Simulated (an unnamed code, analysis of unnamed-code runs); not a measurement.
# Migration in CaC2 (C2/m): Li_i hop between interstitial places, charge +1, part 2 of 4

Wanted: path and barrier of a jump of Li in CaC2 (C2/m) at charge +1. The case: Li_i hop between interstitial places, in a cell of 36 host atoms with 1 Li put in.

unnamed code; plane-wave PAW DFT, r2SCAN; nudged elastic band between two relaxed defect structures at fixed charge in a uniform background.

So far: Starting point; Relaxation of the start point, charge +1.

## (2) Relaxation of the start point, charge +1 (continued)

Level of this step: plane-wave PAW DFT, r2SCAN; relaxation of all atoms of a defect supercell at fixed charge in a uniform background (unnamed code).

The steps of the relaxation:

```csv
step,energy less that of the first step (eV),largest force component (eV/Å)
1,0.0000,4.0980
2,-1.4441,0.5526
3,-1.4907,0.7642
4,-1.6845,0.1044
5,-1.6923,0.0747
6,-1.6959,0.0236
7,-1.6963,0.0066
```

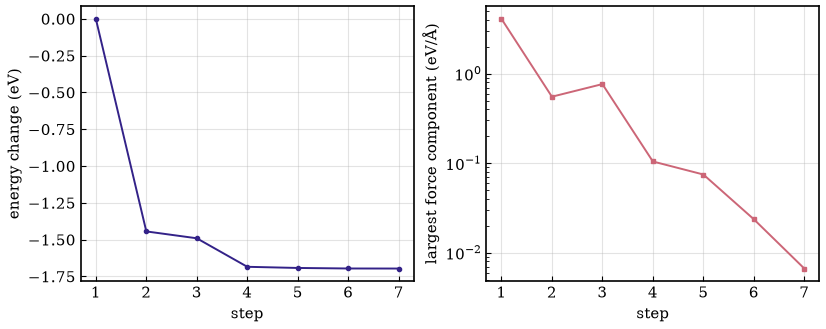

Energy and largest force along the relaxation.

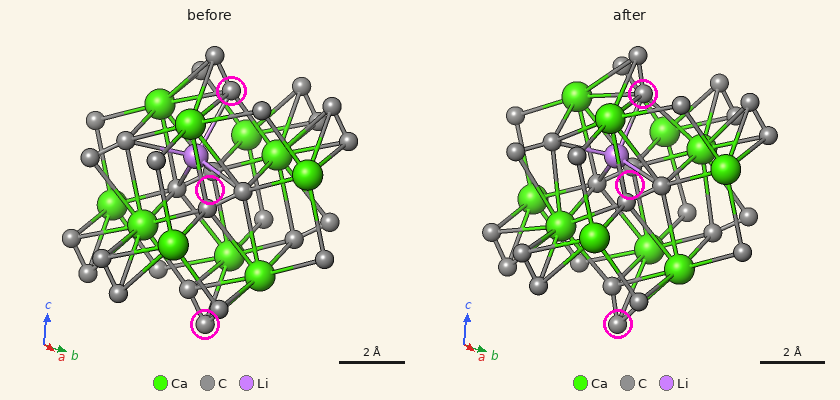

Before and after: the atoms that start within 5 Å of the centre. C23, which moves most, is ringed if it is among them. A ring with no atom in it marks the middle of the ideal hop.

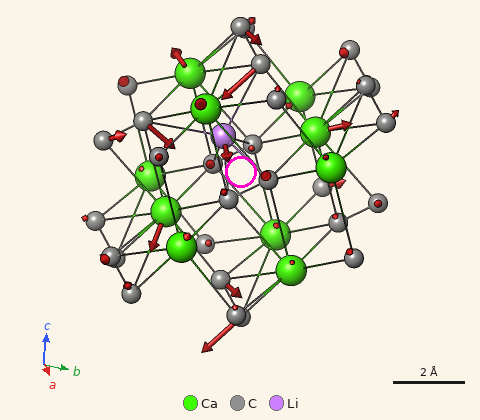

Displacements in the relaxation from the typed sites near the centre, exaggerated, the mean shift taken out; the longest in the cell stands for 0.32 Å. A ring marks the middle of the ideal hop wherever no atom is near it.

The atoms that moved most (Å, from the sites as typed, ahead of the random displacement, the mean shift of all atoms taken out):

```csv
atom,dx,dy,dz,length
C23,0.140,0.014,0.289,0.321
C16,-0.248,0.042,0.103,0.272
Ca13,-0.002,-0.005,0.224,0.224
Ca2,0.095,0.195,-0.051,0.223
Ca20,-0.148,-0.015,-0.103,0.181
Ca14,0.073,-0.146,-0.050,0.171
C9,-0.085,-0.085,-0.093,0.151
C18,-0.140,-0.002,0.053,0.149
```

The relaxed structure:

```xyz
37
Lattice="0.0000 -11.4720 0.0000 -7.1618 3.8240 0.0005 2.1660 0.0000 -7.0781" Properties=species:S:1:pos:R:3 pbc="T T T"
Ca   -0.8964   -0.0107   -1.7543
Ca   -0.4056   -1.7142   -5.3805
C    -2.0484   -1.9754   -3.0877
C     0.6646    0.1085   -3.9883
C     1.7475   -1.9001   -6.6521
C    -3.1216   -0.0397   -0.4265
Ca   -4.4990    1.8927   -1.7880
Ca   -4.0616    0.0231   -5.2801
C    -5.7417   -0.0821   -3.1731
C    -2.9435    1.9656   -3.9874
C    -1.9174    0.0358   -6.7081
C    -6.6481    1.9112   -0.4044
Ca   -0.9290   -3.8262   -1.5181
Ca   -0.4273   -5.8799   -5.3792
C    -2.0476   -5.6818   -3.0996
C     0.4006   -3.7801   -3.8874
C     1.7158   -5.6711   -6.6896
C    -3.2566   -3.8237   -0.3551
Ca   -4.4949   -1.9350   -1.7743
Ca   -4.2293   -3.8366   -5.4317
C    -5.6332   -3.8402   -3.1048
C    -2.9255   -1.9487   -3.9813
C    -1.7512   -3.8074   -6.3733
C    -6.6476   -1.9920   -0.3908
Ca   -0.9246   -7.6810   -1.7992
Ca   -0.5396   -9.5503   -5.3752
C    -2.0601   -9.6207   -3.1113
C     0.6578   -7.6970   -3.9992
C     1.6597   -9.5523   -6.7276
C    -3.0981   -7.6592   -0.4399
Ca   -4.5007   -5.7489   -1.7591
Ca   -4.0637   -7.6115   -5.3446
C    -5.6187   -7.6717   -3.1105
C    -2.9257   -5.6379   -3.9907
C    -1.8826   -7.6278   -6.7067
C    -6.6776   -5.7380   -0.4120
Li   -1.7330   -3.7945   -4.2270
```

Neighbours of Li37 at the end:

```csv
atom,distance (Å)
C23,2.146
C16,2.161
C3,2.169
C34,2.208
C22,2.211
C15,2.221
Ca14,2.717
Ca2,2.724
Ca20,2.772
```

Read from the output:

- free energy: -28117.4450 eV
- largest move from the ideal geometry of this structure, a common shift of the far atoms taken out: 0.3301 Å

The relaxation gained 1.696 eV and ended with a largest force component of 0.0067 eV/Å.

## (3) Relaxation of the end point, charge +1

The end point is relaxed in the same cell and settings, so that the two energies compare.

qp1.end/input.yaml reads:

```yaml
crystal:
  lattice:
    - [0.0, -11.47202954, 0.0]
    - [-7.16182549, 3.82400985, 0.00052577]
    - [2.16598813, 0.0, -7.07814921]
  atoms:
    - { symbol: Ca, position: [0.06770079, 0.20310236, 0.24657395] }
    - { symbol: Ca, position: [0.26563255, 0.29689764, 0.75342605] }
    - { symbol: C, position: [0.30694208, 0.42082625, 0.43576593] }
[... 9 atom lines left out ...]
    - { symbol: Ca, position: [0.40103412, 0.20310236, 0.24657395] }
[... 1 atom line left out ...]
    - { symbol: C, position: [0.64027542, 0.42082625, 0.43576593] }
    - { symbol: C, position: [0.35972458, 0.07917375, 0.56423407] }
[... 1 atom line left out ...]
    - { symbol: C, position: [0.4839892, 0.45196759, 0.05822773] }
[... 1 atom line left out ...]
    - { symbol: Ca, position: [0.59896588, 0.79689764, 0.75342605] }
    - { symbol: C, position: [0.64027542, 0.92082625, 0.43576593] }
    - { symbol: C, position: [0.35972458, 0.57917375, 0.56423407] }
    - { symbol: C, position: [0.5160108, 0.54803241, 0.94177227] }
[... 7 atom lines left out ...]
    - { symbol: Ca, position: [0.73436745, 0.70310236, 0.24657395] }
[... 2 atom lines left out ...]
    - { symbol: C, position: [0.69305792, 0.57917375, 0.56423407] }
[... 2 atom lines left out ...]
    - { symbol: Li, position: [0.528, 0.5839, 0.385] }
total_charge: 1
basis:
  ecutwfc: 500
  xc_grid: 2
hamiltonian:
  xc: r2scan
kpoints:
  mp_grid: { grid: [1, 1, 1] }
scf:
  occupations: { method: fixed }
  max_iter: 60
output:
  forces: true
relax:
  f_tol: 0.02
  max_steps: 70
  random_displacement: { amplitude: 0.03, seed: 5116 }
```

The run is started by

```bash
dft run input.yaml --threads 4 --pin off --max-ram 7536MiB --backend cpu --events-out ev --progress --plain --runs-dir out
```

Numbers of over 12 decimals in the logs are rounded to 6 here.

The log of the run:

```text
[...]
Crystal: 37 atoms, lattice volume = 581.532 Å³
Basis set: ecut = 500 eV, 14771 PW (Γ), exchange–correlation on 180×120×108 points (8 copies of the dense FFT grid, shifted against one another)
Bands: 146, of which v1, the nominal top of the filled ones, is band 109 counted from 1 (108 counted from 0)
Symmetry: 1 space group operations
k-points: 1
[...]
SCF iter   1: F=—  HF=-28115.445877 eV  |F-HF|=—  |Δ(HF+E_count)|=         —  Δρ=5.71e-3  dr2=2.23e-1  dr2_τ=4.01e0  ethr=1.77e-3  ⟨swp⟩=5.0  Hψ=491  notcnv=0  defer=34
[...]
SCF iter   7: F=-28115.759504 eV  HF=-28115.759507 eV  |F-HF|=2.92e-6  |Δ(HF+E_count)|=   5.55e-6  Δρ=2.21e-5  dr2=4.64e-6  dr2_τ=4.56e-7  ethr=4.59e-9  ⟨swp⟩=4.0  Hψ=407  notcnv=0
SCF 1 converged in 7 iterations: F = -28115.759504 eV  dr2 = 4.64e-6
[...]
- { symbol: Ca, position: [0.261987, 0.795333, 0.744826] }
    - { symbol: C, position: [0.302551, 0.922468, 0.433951] }
    - { symbol: C, position: [0.021513, 0.580887, 0.559379] }
    - { symbol: C, position: [0.182029, 0.549922, 0.936831] }
    - { symbol: C, position: [0.148791, 0.945756, 0.048599] }
    - { symbol: Ca, position: [0.391225, 0.178831, 0.231635] }
    - { symbol: Ca, position: [0.597069, 0.298041, 0.748478] }
[...]
- { symbol: Ca, position: [0.390901, 0.711928, 0.239286] }
    - { symbol: Ca, position: [0.601873, 0.807132, 0.784589] }
[...]
- { symbol: Ca, position: [0.737686, 0.208529, 0.252727] }
    - { symbol: Ca, position: [0.930367, 0.296750, 0.746242] }
[...]
- { symbol: Ca, position: [0.754898, 0.714865, 0.238512] }
    - { symbol: Ca, position: [0.932457, 0.801300, 0.751004] }
    - { symbol: C, position: [0.983315, 0.923833, 0.435314] }
    - { symbol: C, position: [0.688552, 0.583295, 0.562559] }
    - { symbol: C, position: [0.845396, 0.547322, 0.938523] }
    - { symbol: C, position: [0.820944, 0.961400, 0.059179] }
    - { symbol: Li, position: [0.528295, 0.578649, 0.401779] }
[key lines of the parts left out:]
SCF converged after 3 iterations
Free energy (F): -28117.444913 eV
Fermi energy:    4.113159 eV
```

It took 47 s on 4 threads of Arm Neoverse V1, shared host; peak memory 0.81 GiB.

Relaxation path:

```csv
step,energy less that of the first step (eV),largest force component (eV/Å)
1,0.0000,4.1099
2,-1.4308,0.6133
3,-1.4526,0.6328
4,-1.6624,0.1578
5,-1.6771,0.1661
6,-1.6789,0.2640
7,-1.6837,0.0284
8,-1.6837,0.0283
9,-1.6832,0.0280
10,-1.6848,0.0454
11,-1.6854,0.0099
12,-1.6854,0.0101
```

Relaxation step 9 was tried and not accepted.

The atoms that moved most (Å, from the sites as typed, ahead of the random displacement, the mean shift of all atoms taken out):

```csv
atom,dx,dy,dz,length
C18,-0.141,-0.012,-0.289,0.321
C21,0.249,-0.040,-0.104,0.272
Ca20,0.000,0.003,-0.224,0.224
Ca31,-0.095,-0.193,0.054,0.222
Ca13,0.148,0.017,0.102,0.180
Ca19,-0.073,0.148,0.048,0.171
C28,0.083,0.081,0.094,0.149
Li37,0.080,-0.026,-0.122,0.149
```

Neighbours of Li37 at the end:

```csv
atom,distance (Å)
C18,2.146
C21,2.161
C34,2.170
C3,2.208
C15,2.210
C22,2.219
Ca19,2.717
Ca31,2.725
Ca13,2.771
```

This step gave:

```yaml
free_energy: -28117.4449 eV
largest_move_from_the_ideal_geometry_of_this_structure_a_common_shift_of_the_far_atoms_taken_out: 0.3315 Å
```

The relaxation gained 1.685 eV and ended with a largest force component of 0.010 eV/Å. The end lies within 1 meV of the start.

(Part 2 of 4 ends here.)

[Logs are printed without paths, hosts, clocks, repeated set-up lines and the standing remarks that a program may print on its own settings, such as how far it seeks lower states.]

[Hosts, paths, dates, database ids (printed as entryN), source tags and the programs' standing remarks are cut or masked in the printed files.]
